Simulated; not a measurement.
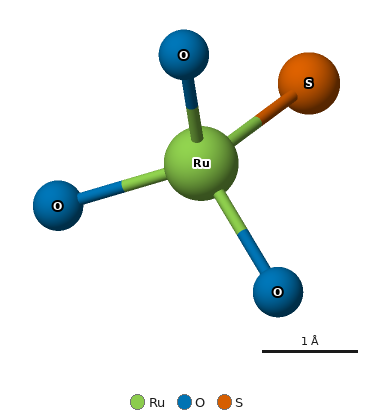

The structure as given in the input (ball-and-stick view, seen at a tilt). Sticks mark near contacts. Bond lengths as drawn: O–Ru 1.68 Å and Ru–S 2.10 Å.

Single-point calculation of RuSO$_{3}$ (charge +4)

The run: single-point calculation of RuSO$_{3}$, charge +4. Method and program: RKS PBEsol/ANO-RCC-VTZP.

Some settings of this run were made unusual or wrong on purpose. The geometry comes from this level: B3LYP-D4/def2-SVP.

**The input**
```yaml
crystal:
  periodic: [false, false, false]
  atoms:
    - {symbol: Ru, position_ang: [0.044577, 0.076755, 0.031977]}
    - {symbol: O, position_ang: [0.046024, 0.041576, 1.715419]}
    - {symbol: O, position_ang: [1.624883, 0.068150, -0.549203]}
    - {symbol: O, position_ang: [-0.767833, 1.445083, -0.518371]}
    - {symbol: S, position_ang: [-0.947641, -1.631554, -0.679823]}
basis:
  gaussian: {orbitals: ANO-RCC-VTZP}
total_charge: 4
hamiltonian: {xc: {name: PBEsol}}
scf: {lower_state_search: full}
output: {forces: true}
```

Launch command:
```bash
dft run in.yaml --threads 4 --pin off --events-out ev --progress --plain --max-ram 3916MiB
```

**Output**
```
Functional definition: PBEsol
  name "PBEsol"
  cite "Perdew et al., Phys. Rev. Lett. 100, 136406 (2008) doi:10.1103/PhysRevLett.100.136406"
  cite "Perdew, Burke & Ernzerhof, Phys. Rev. Lett. 77, 3865 (1996) doi:10.1103/PhysRevLett.77.3865"
  parent pbesol
  exchange = pbesol_x
  correlation = pbesol_c
1565 factors; their error is unknown
mean field evaluation 1: about -139966.4452 eV, gradient 2.0e2 eV
mean field evaluation 2: about -137485.5981 eV, gradient 8.5e2 eV
mean field evaluation 4: about -139951.8434 eV, gradient 2.2e2 eV
mean field evaluation 8: about -140071.8061 eV, gradient 5.9e1 eV
mean field evaluation 16: about -140084.8639 eV, gradient 1.2e0 eV
mean field evaluation 32: about -140075.8076 eV, gradient 5.4e1 eV
mean field evaluation 64: about -140083.4164 eV, gradient 2.6e0 eV
mean field evaluation 96: about -140084.8363 eV, gradient 4.6e-3 eV
mean field evaluation 128: about -140080.5726 eV, gradient 3.5e1 eV
mean field evaluation 160: about -140084.7574 eV, gradient 2.1e0 eV
mean field evaluation 192: about -140081.3368 eV, gradient 1.4e1 eV
mean field evaluation 224: about -140084.8716 eV, gradient 1.0e0 eV
mean field evaluation 256: about -140084.7797 eV, gradient 5.6e0 eV
mean field -140084.83629323 eV, -5148.0227808636 hartree, gradient 1.9e-6 eV, S^2 0.000000; 9 other end points of the search recorded, 0 dependent functions left out
the calculation of the forces begins
reference -140084.83636313 eV, -5148.0227834326 hartree; 40, 40 occupied and 152, 152 virtual orbitals, 1565 factors
Total energy: -140084.83636313 eV, -5148.0227834326 hartree
Relativity: scalar
Atom 0 at     0.044577     0.076755     0.031977 Å, force     2.735460     4.709981     1.962381 eV/Å
Atom 1 at     0.046024     0.041576     1.715419 Å, force    -0.200475    -0.400444     2.314027 eV/Å
Atom 2 at     1.624883     0.068150    -0.549203 Å, force     2.106104    -0.361627    -0.994392 eV/Å
Atom 3 at    -0.767833     1.445083    -0.518371 Å, force    -1.389671     1.650142    -0.949497 eV/Å
Atom 4 at    -0.947641    -1.631554    -0.679823 Å, force    -3.251419    -5.598052    -2.332519 eV/Å
Dipole moment:    -0.684703    -1.178850    -0.491195 e Å
```

**Outcome**

- outcome: converged
- total energy: −140084.8364 eV
- SCF solution under orbital rotations: stable
- largest force (length of the vector): 6.881 eV/Å
- hardware: 4 threads of Arm Neoverse V2, 23 GiB of memory available, shared host
- wall time: 49 s (CPU time 3.1 min)
- peak memory: 0.76 GiB

**What went wrong**

The input was spoiled on purpose: charge. The run converged all the same; its numbers are those of the faulty input and shouldn't be used.
